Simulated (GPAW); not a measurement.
# The O K edge of SrHfO₃

SrHfO₃, cubic, space group Pm3̄m (No. 221), with a = 4.114 Å. The nearest neighbours of the O atom in question are two Hf at 2.06 Å. The O K edge was computed with LDA in GPAW, from dipole transitions into the empty bands. One of the 20 atoms of the repeated cell carries a full core hole. The lines are broadened by a Gaussian of 0.9 eV full width that widens to 3.5 eV at 25 eV.

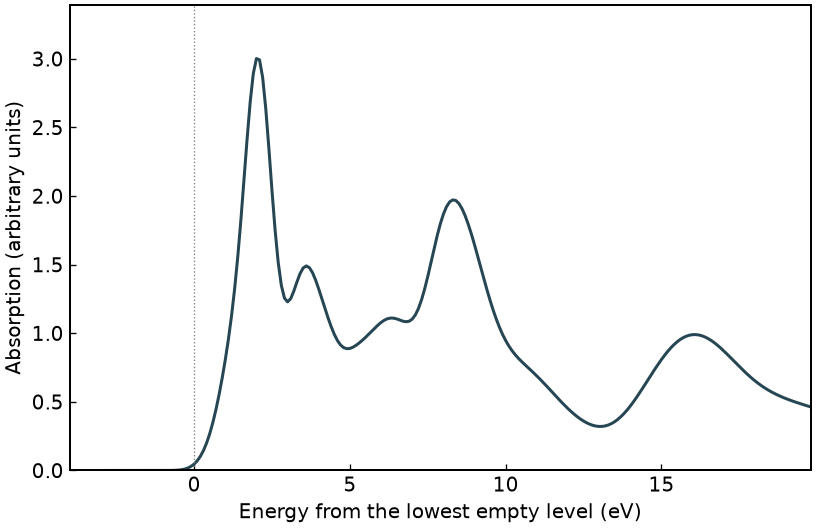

A K edge shows transitions from the 1s level into empty p states on the absorbing atom. The strongest maximum lies 2.0 eV above the lowest empty level, with others at 3.6 eV, 8.3 eV and 16.1 eV. It climbs through half its greatest height at 1.4 eV. With holes 7.1 Å apart the shape may not be converged with the size of the cell.

What the underlying runs cost (GPAW, LDA, SrHfO3, cutoff 500 eV), all on 4 MPI ranks of Arm Neoverse V1, shared host:

| run | atoms | k-mesh | spectrum's k-mesh | empty bands | core hole | wall time |
| --- | --- | --- | --- | --- | --- | --- |
| SCF | 5 | 6×6×6 | – | – | – | 15 s |
| core-level spectrum | 20 | 3×3×3 | 4×4×4 | 188 | FCH | 6.5 min |
